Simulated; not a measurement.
Run report: MnAl$_{15}$As$_{16}$ (charge +1), geometry relaxation (part 1 of 3)

The run: geometry relaxation of MnAl$_{15}$As$_{16}$ (defect cell, 32 atoms in the cell, total charge +1). Method and program: DFT PBE, scalar-relativistic, plane waves, PAW, spin-polarised.

The structure derives from a Materials Project entry. It belongs to a series of runs on one base structure; here: Mn on a Al site (a), charge +1, atoms relaxed at the host's cell, started again with a moment of 1 μB. Figures and captions count atoms from 1; the log counts them from 0 in places.

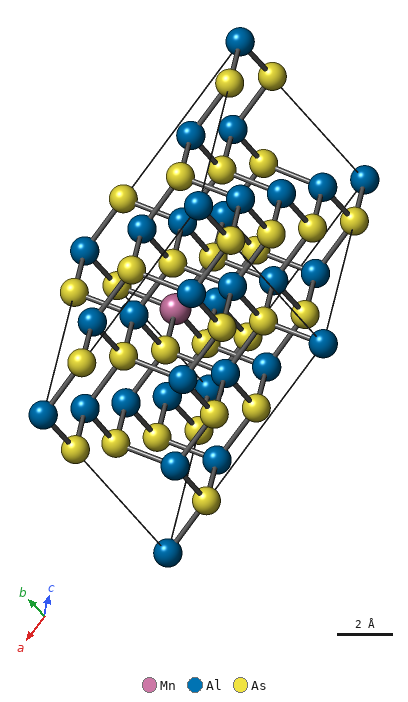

Fig. 1: The input geometry (ball-and-stick view of the cell of the calculation, seen at an oblique angle). An atom can appear more than once, as a periodic image. Near neighbours in the periodic cell (some may lie outside the picture): Mn has 4 As at 2.44 Å; Al has 4 As at 2.47 to 2.51 Å; As has 3 Al at 2.50 to 2.51 Å and 1 Mn at 2.44 Å; As has 4 Al at 2.47 to 2.49 Å.

**Input file**
```yaml
crystal:
  lattice:
    - [-5.727912321, -5.727912321, 5.727912321]
    - [5.727912321, 5.727912321, 5.727912321]
    - [-5.727912321, 5.727912321, -5.727912321]
  atoms:
    - { symbol: Mn, position: [0.7500106194, 0.4998621037, 0.7497896852], spin: 1.0 }
    - { symbol: Al, position: [0.0023267564, 0.4991255077, 0.500682546] }
    - { symbol: Al, position: [0.7500711049, 0.750884696, 0.5027954382] }
    - { symbol: Al, position: [0.250020389, 0.5000248436, 0.2497795142] }
    - { symbol: Al, position: [-0.0015527176, 0.7491617844, 0.2512226839] }
    - { symbol: Al, position: [0.7501595461, -2.6971e-05, 0.2498105523] }
    - { symbol: Al, position: [0.5018082249, 0.5008931535, 0.0029525615] }
    - { symbol: Al, position: [0.247943083, 0.7470173561, -0.0032538032] }
    - { symbol: Al, position: [-0.0017190585, 0.0014211672, -0.0011137119] }
    - { symbol: Al, position: [0.750039828, 0.2529812402, 0.0006051483] }
    - { symbol: Al, position: [0.5015529124, 0.7530830565, 0.7504600175] }
    - { symbol: Al, position: [0.2501746117, -6.9047e-06, 0.7498391433] }
    - { symbol: Al, position: [0.0024955888, 0.25066948, 0.7489279147] }
    - { symbol: Al, position: [0.4977573866, -0.0014135136, 0.4965986735] }
    - { symbol: Al, position: [0.2522597226, 0.2492277817, 0.4988837685] }
    - { symbol: Al, position: [0.4977384916, 0.246882539, 0.2483033875] }
    - { symbol: As, position: [-0.0054538934, 0.7471155248, -0.003137492] }
    - { symbol: As, position: [0.2497191036, 0.7496826195, 0.7494386072] }
    - { symbol: As, position: [0.000193472, -6.59368e-05, 0.7501440776] }
    - { symbol: As, position: [0.5000065279, 0.7500853237, 0.5000212814] }
    - { symbol: As, position: [0.2503978616, 6.24546e-05, 0.4998180257] }
    - { symbol: As, position: [0.0018653776, 0.2497668304, 0.4996268367] }
    - { symbol: As, position: [0.7501743126, 0.7501764782, 0.2517508192] }
    - { symbol: As, position: [0.498417424, -0.0018794827, 0.2478233284] }
    - { symbol: As, position: [0.250294746, 0.2499652284, 0.2495867312] }
    - { symbol: As, position: [3.85636e-05, 0.5003351308, 0.2498018182] }
    - { symbol: As, position: [0.7499041813, 0.0018245147, -0.0001256122] }
    - { symbol: As, position: [0.5000941561, 0.250397207, -0.0001615587] }
    - { symbol: As, position: [0.2497421926, 0.4996283925, -0.000540672] }
    - { symbol: As, position: [0.7503103285, 0.2527462428, 0.7471259815] }
    - { symbol: As, position: [0.5055665816, 0.5027680065, 0.7524652085] }
    - { symbol: As, position: [0.7500069908, 0.4973464308, 0.5026712493] }
  host:
    lattice:
      - [0.0, 2.8639561605, 2.8639561605]
      - [2.8639561605, 0.0, 2.8639561605]
      - [2.8639561605, 2.8639561605, 0.0]
    atoms:
      - { symbol: Al, position: [0.0, 0.0, 0.0] }
      - { symbol: As, position: [0.75, 0.75, 0.75] }
total_charge: 1
basis:
  ecutwfc: 420
  xc_grid: 2
kpoints:
  mp_grid: { grid: [2, 2, 2], shift: [0.5, 0.5, 0.5] }
hamiltonian:
  xc: pbe
scf:
  occupations: { method: gaussian, width: 0.01 }
output:
  forces: true
  stress: false
  eigenvalues: true
  populations: true
  charged_corrections:
    defect_position: [0.75, 0.5, 0.75]
    epsilon: [[11.5641, 0.0, 0.0], [0.0, 11.5641, 0.0], [0.0, 0.0, 11.5641]]
  write_density: true
  write_potential: true
  elf: true
  volumetric_format: npy
magnetization:
  spin_polarized: true
relax:
  adjacent_minimum: "off"
  f_tol: 0.025
  max_steps: 45
```

Hardware: 4 threads of Intel Xeon (Granite Rapids), 32 GiB of memory available, shared host.

Launched with:
```bash
dft run input.yaml --threads 4 --pin off --max-ram 10240MiB --backend cpu --events-out ev --progress --plain --runs-dir out
```

**Log**
```
Engine: dft, x86_64-unknown-linux-gnu
Pseudopotentials: kind: paw
Pseudopotential: Mn, paw, valence charge 15, recommended cutoff 420 eV (normal), Mn.paw
Pseudopotential: Al, paw, valence charge 3, recommended cutoff 420 eV (normal), Al.paw
Pseudopotential: As, paw, valence charge 15, recommended cutoff 420 eV (normal), As.paw
Functional definition: PBE
  parameter kappa = 0.804
  parameter beta = 0.06672455060314922
  exchange = pbe_x(kappa = kappa, mu = beta*pi^2/3)
  correlation = pbe_c(beta = beta)
Crystal: 32 atoms, lattice volume = 751.708 Å³
Basis set: ecut = 420 eV, 14771 PW (Γ), exchange–correlation on 144×144×144 points (8 copies of the dense FFT grid, shifted against one another)
Bands: 182, of which v1, the nominal top of the filled ones, is band 150 counted from 1 (149 counted from 0)
Symmetry: 1 space group operations
Space group: P1 (ITA 1), of the structure as read, at distance tolerance 9.1e-5 Å
Magnetic group: BNS 1.1 (UNI 1), of the structure as read, at distance tolerance 9.1e-5 Å
k-points: 4 of 8 (time reversal used)
Non-local potential: Mn, projectors of the file, l = 0: 3, l = 1: 2, l = 2: 3, l = 3: 1
Non-local potential: Al, projectors of the file, l = 0: 2, l = 1: 2, l = 2: 1
Non-local potential: As, projectors of the file, l = 0: 2, l = 1: 2, l = 2: 3, l = 3: 1
PAW form: soft (Blöchl's): semilocal exchange-correlation on the pseudo side does not see the compensation charge
PAW one-centre angular grid: Mn, 590 points (default); XC on 64 Gauss nodes
PAW one-centre angular grid: Al, 110 points (default); XC on 64 Gauss nodes
PAW one-centre angular grid: As, 590 points (default); XC on 64 Gauss nodes
Initial density: superposition of atomic densities (chi_scale 0.1, normalization cell)
Starting moments: Σ|m| = 1 μB on 1 of 32 sites
Initial wavefunctions: pseudopotential atomic-orbital guess
Functional: x = pbe(κ = 0.804, μ = 0.2195149727645171), c = pbe(β = 0.06672455060314922)
SCF iter   1: F=—  HF=-89682.385464 eV  |F-HF|=—  |Δ(HF+E_count)|=         —  Δρ=2.08e-2 (↑2.08e-2 ↓1.95e-2)  dr2=1.71e1  dr2_m=1.33e-1  M=1.176 μB ∫|m|=1.357 μB  β_m=0.30  ethr=3.10e-3  ⟨swp⟩=6.0  Hψ=5297  notcnv=0  defer=16
Mixer restart at iter 1: flushing history
preconditioner: auto → Resta (q_TF=auto, 2.340 Å⁻¹)  ε∞=4.6  [insulator: Δε(μ)=0.017 eV  Ē_g=8.142 eV  σ=0.010 eV  W_gap=0.59  n_scr=176 (ndim 8)  ℏωp=15.5 eV  f_vac=0.000  D(μ)=42.26/eV (n_scr^D=380)  ε∞_Penn≈4.6]
spin=Collinear: Resta preconditioning applied to the charge; magnetization (m = ρ↑ − ρ↓) channel mixes plain (no charge-response kernel on spin).
SCF iter   2: F=—  HF=-89680.279687 eV  |F-HF|=—  |Δ(HF+E_count)|=    2.11e0  Δρ=1.57e-2 (↑1.57e-2 ↓1.42e-2)  dr2=8.87e0  dr2_m=1.01e-1  M=1.234 μB ∫|m|=1.446 μB  β_m=0.65  ethr=3.10e-3  ⟨swp⟩=2.0  Hψ=1697  notcnv=0  defer=218
SCF iter   3: F=—  HF=-89678.939471 eV  |F-HF|=—  |Δ(HF+E_count)|=    1.34e0  Δρ=8.66e-3 (↑5.84e-3 ↓8.66e-3)  dr2=1.33e0  dr2_m=2.61e-2  M=1.500 μB ∫|m|=1.801 μB  β_m=0.56  ethr=2.97e-3  ⟨swp⟩=3.0  Hψ=2718  notcnv=0  defer=218
SCF iter   4: F=—  HF=-89678.783534 eV  |F-HF|=—  |Δ(HF+E_count)|=   1.56e-1  Δρ=5.56e-3 (↑5.56e-3 ↓2.23e-3)  dr2=2.64e-1  dr2_m=6.81e-2  M=1.576 μB ∫|m|=1.944 μB  β_m=0.62  ethr=4.46e-4  ⟨swp⟩=3.0  Hψ=2954  notcnv=0  defer=214
SCF iter   5: F=—  HF=-89679.969423 eV  |F-HF|=—  |Δ(HF+E_count)|=         —  Δρ=2.24e-2 (↑2.24e-2 ↓2.17e-2)  dr2=1.11e-1  dr2_m=3.22e0  M=3.000 μB ∫|m|=3.856 μB  β_m=1.00  ethr=8.82e-5  ⟨swp⟩=3.0  Hψ=2834  notcnv=0  defer=214
Mixer restart at iter 5: flushing history
SCF iter   6: F=—  HF=-89679.522721 eV  |F-HF|=—  |Δ(HF+E_count)|=   4.47e-1  Δρ=4.99e-3 (↑4.52e-4 ↓4.99e-3)  dr2=2.96e-1  dr2_m=4.44e-2  M=3.000 μB ∫|m|=4.208 μB  β_m=0.62  ethr=1.67e-5  ⟨swp⟩=4.5  Hψ=2955  notcnv=0  defer=212
SCF iter   7: F=—  HF=-89679.601619 eV  |F-HF|=—  |Δ(HF+E_count)|=         —  Δρ=5.71e-3 (↑5.71e-3 ↓9.86e-4)  dr2=1.40e-1  dr2_m=7.17e-2  M=3.000 μB ∫|m|=4.372 μB  β_m=0.62  ethr=1.67e-5  ⟨swp⟩=5.0  Hψ=2981  notcnv=0  defer=212
Mixer restart at iter 7: flushing history
SCF iter   8: F=—  HF=-89679.574608 eV  |F-HF|=—  |Δ(HF+E_count)|=   2.70e-2  Δρ=2.82e-3 (↑2.82e-3 ↓2.43e-3)  dr2=2.23e-1  dr2_m=7.35e-4  M=3.000 μB ∫|m|=4.331 μB  β_m=0.50  ethr=1.67e-5  ⟨swp⟩=4.6  Hψ=3047  notcnv=0  defer=216
SCF iter   9: F=—  HF=-89679.559869 eV  |F-HF|=—  |Δ(HF+E_count)|=   1.47e-2  Δρ=9.33e-4 (↑8.79e-4 ↓9.33e-4)  dr2=1.63e-3  dr2_m=5.49e-3  M=3.000 μB ∫|m|=4.389 μB  β_m=0.75  ethr=1.67e-5  ⟨swp⟩=3.8  Hψ=2846  notcnv=0  defer=213
SCF iter  10: F=—  HF=-89679.560335 eV  |F-HF|=—  |Δ(HF+E_count)|=   4.66e-4  Δρ=3.00e-4 (↑3.00e-4 ↓5.54e-5)  dr2=5.43e-4  dr2_m=1.78e-4  M=3.000 μB ∫|m|=4.427 μB  β_m=0.66  ethr=5.47e-7  ⟨swp⟩=2.4  Hψ=2778  notcnv=0  defer=213
SCF iter  11: F=—  HF=-89679.560228 eV  |F-HF|=—  |Δ(HF+E_count)|=   1.07e-4  Δρ=8.08e-5 (↑8.08e-5 ↓4.61e-5)  dr2=1.39e-4  dr2_m=2.80e-6  M=3.000 μB ∫|m|=4.431 μB  β_m=0.71  ethr=1.82e-7  ⟨swp⟩=2.0  Hψ=2707  notcnv=0  defer=213
SCF iter  12: F=—  HF=-89679.560247 eV  |F-HF|=—  |Δ(HF+E_count)|=   1.94e-5  Δρ=2.29e-5 (↑1.08e-5 ↓2.29e-5)  dr2=9.43e-6  dr2_m=6.52e-7  M=3.000 μB ∫|m|=4.431 μB  β_m=0.85  ethr=4.64e-8  ⟨swp⟩=2.0  Hψ=2680  notcnv=0  defer=213
SCF iter  13: F=-89679.560252 eV  HF=-89679.560254 eV  |F-HF|=2.08e-6  |Δ(HF+E_count)|=   7.35e-6  Δρ=1.10e-5 (↑1.10e-5 ↓6.40e-6)  dr2=2.92e-6  dr2_m=4.23e-8  M=3.000 μB ∫|m|=4.433 μB  ethr=3.15e-9  ⟨swp⟩=15.0  Hψ=10934  notcnv=0
SCF 1 converged in 13 iterations: F = -89679.560252 eV  dr2 = 2.92e-6
  greatest PAW one-centre occupation: 1.001 electrons in one spin orbital (limit 2), on the Mn atom at site 0 (counted from 0), in its partial waves of l = 1
relax step   1: F+E_penalty+E_count = -89679.56025230 eV  Δ(F+E_penalty+E_count) = +0.000e0 eV  max|allowed force component| = 1.178e-2 eV/Å  Δτ_max = 0.0000 Å  (13 SCF iters, dr2 threshold 1.56e-5 eV, accepted)
Initial density: handed on by an earlier stage of this run
Starting moments: Σ|m| = 1 μB on 1 of 32 sites; this step starts from the density that it was given
Initial wavefunctions: those handed on with the density
iter 1 solved again at ethr=1.34e-10 eV; its pass at ethr=3.10e-3 eV (dr2=4.02e-7 eV) is discarded
SCF iter   1: F=—  HF=-89679.560254 eV  |F-HF|=—  |Δ(HF+E_count)|=         —  Δρ=7.17e-6 (↑7.17e-6 ↓3.27e-6)  dr2=4.02e-7  dr2_m=1.39e-7  M=3.000 μB ∫|m|=4.432 μB  β_m=0.65  ethr=1.34e-10  ⟨swp⟩=1.0  Hψ=3424  notcnv=0
preconditioner: auto → Kerker (q_TF=auto, 1.996 Å⁻¹)  [metal: Δε(μ)=0.000 eV  Ē_g=7.943 eV  σ=0.010 eV  W_gap=0.00  n_scr=86 (ndim 8)  ℏωp=15.5 eV  f_vac=0.009  D(μ)=28.21/eV (n_scr^D=224)]
spin=Collinear: Kerker preconditioning applied to the charge; magnetization (m = ρ↑ − ρ↓) channel mixes plain (no charge-response kernel on spin).
SCF iter   2: F=—  HF=-89679.560254 eV  |F-HF|=—  |Δ(HF+E_count)|=   2.71e-7  Δρ=1.75e-6 (↑1.70e-6 ↓1.75e-6)  dr2=1.49e-7  dr2_m=4.95e-10  M=3.000 μB ∫|m|=4.432 μB  β_m=0.52  ethr=1.34e-10  ⟨swp⟩=2.0  Hψ=2650  notcnv=0
SCF iter   3: F=—  HF=-89679.560255 eV  |F-HF|=—  |Δ(HF+E_count)|=   9.56e-8  Δρ=1.60e-6 (↑1.60e-6 ↓1.16e-6)  dr2=8.48e-8  dr2_m=3.22e-9  M=3.000 μB ∫|m|=4.432 μB  β_m=0.76  ethr=4.99e-11  ⟨swp⟩=2.0  Hψ=2618  notcnv=0
SCF iter   4: F=-89679.560255 eV  HF=-89679.560255 eV  |F-HF|=3.20e-8  |Δ(HF+E_count)|=   1.32e-7  Δρ=1.61e-6 (↑1.61e-6 ↓5.72e-7)  dr2=3.62e-8  dr2_m=2.00e-9  M=3.000 μB ∫|m|=4.432 μB  ethr=2.84e-11  ⟨swp⟩=6.0  Hψ=8562  notcnv=0
SCF 2 converged in 4 iterations: F = -89679.560255 eV  dr2 = 3.62e-8
relax step   2: F+E_penalty+E_count = -89679.56025467 eV  Δ(F+E_penalty+E_count) = -2.371e-6 eV  max|allowed force component| = 1.176e-2 eV/Å  Δτ_max = 0.0000 Å  (4 SCF iters, accepted)
```

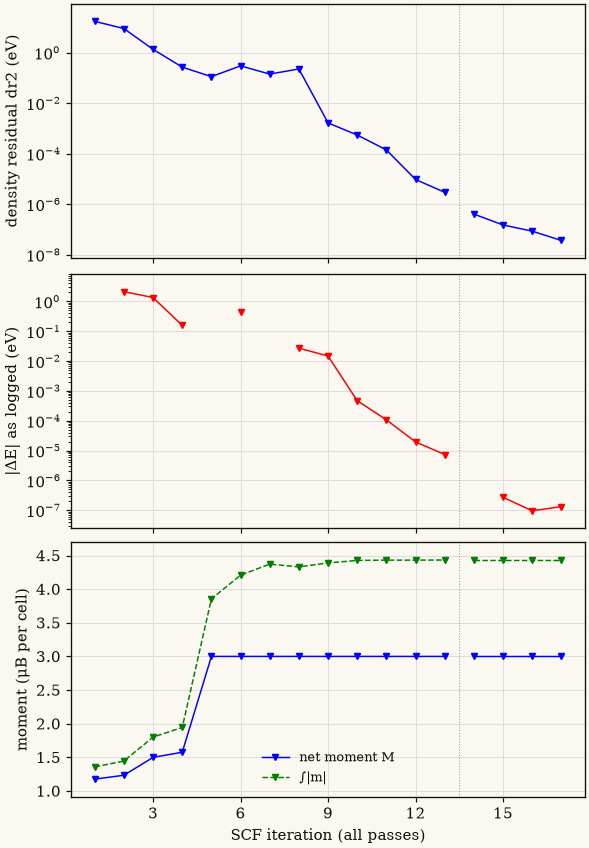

Fig. 2: Convergence of the self-consistent field: density residual dr2, size of the energy change and magnetic moment against the SCF iteration. The dotted lines part the SCF passes of the relaxation: geometry steps, rejected trials and re-solves on a re-selected basis. The passes take 13 and 4 iterations. The net moment goes from 1.2 to 3.0 μB per cell.

```
SCF converged after 4 iterations
Magnetization: 3.0000 μB (151.0000 up, 148.0000 down)
Absolute magnetization: 4.4306 μB (∫|ρ↑−ρ↓|, with the PAW one-centre terms)
Spin contamination: 0.5974 ħ² per cell (⟨S²⟩ above its minimum at these occupations)
Per-site moments (μB) at R_I (Å): [(3.225892737623429, 1.007924145099392), (0.004046221976070561, 1.0184188023458884), (0.003273382615525222, 1.0184029407542559), (-0.00024815461763753345, 1.0234632028236808), (0.004000647101415013, 1.018149293102457), (-0.0013886330011118574, 1.0249280919755057), (0.0039968990236677465, 1.0182654850943396), (0.0032675893155529475, 1.018187188246089), (0.004042186220501433, 1.0183673050601991), (0.003229983431756713, 1.0183521532903008), (0.004052254653848569, 1.0183482765298655), (-0.00025370479521713443, 1.0232109336526465), (0.004032448422968417, 1.0181601248705432), (0.00400181151504796, 1.0183666963873765), (0.0032430480784646164, 1.0184699577976228), (0.00400722686210539, 1.0183191430291831), (-0.06775600904302924, 1.0079637363932916), (-0.009697586734782923, 1.018187188246089), (-0.009731815188400295, 1.0184029407542559), (-0.009740125117242952, 1.018540932209018), (-0.009838821568823628, 1.0184699577976228), (-0.01180048835222698, 1.0181601248705432), (-0.011811847014841306, 1.018149293102457), (-0.011834917326325696, 1.0183191430291831), (-0.009749218164420793, 1.0185981819138734), (-0.009773648610190618, 1.0184398242650516), (-0.011826540887649856, 1.0183482765298655), (-0.009830362590178771, 1.0183521532903008), (-0.00977841637017797, 1.0186183890598646), (-0.06752709613491181, 1.00813774452055), (-0.06742371043667206, 1.008041044918501), (-0.06776898425869177, 1.007924145099392)]
Free energy (F): -89679.560255 eV
Harris-Foulkes:  -89679.560255 eV  (|F-HF|=3.20e-8)
Internal energy: -89679.558844 eV  (E = F + TS)
E sigma→0 (E₀):  -89679.559549 eV
Entropy (-TS):   -0.001410 eV (-0.044 meV/atom)
Fermi energy:    6.202674 eV
--- Per-component energies (eV) ---
  E_band       = -4724.163640
  E_kinetic    = 2276.715976
  E_local      = -37624.061509  (includes V_loc(G=0)·N_el)
  E_nonlocal   = -10325.294808
  E_hartree    = 19715.963747
  E_xc         = -1959.913409
  E_vxc        = -1825.698811  (∫ρ·V_xc dr)
  E_paw        = -37683.365068  (= ΣΔE_a)
  E_vpaw       = 3342.262660  (= ΣTr[D̂ρ^β])
  E_aug_tail   = 0.000101  (compensation charges beyond the density's cutoff)
  E_ewald      = -24079.603874
  E_smearing   = -0.001410  (= −TS)
  E_closure    = -0.000000  (closes the sum)
  E_deformation_potential = 12.609328  (in the stress; not in F)
  Σ components = -89679.560255   (vs F -89679.560255, Δ=0.00e0)
```

Run time: the PBE relaxation behind this (32 atoms in its input) took 61 s of wall time on 4 threads of Intel Xeon 6975P-C (Granite Rapids). The machine was shared, and the program was a development build.
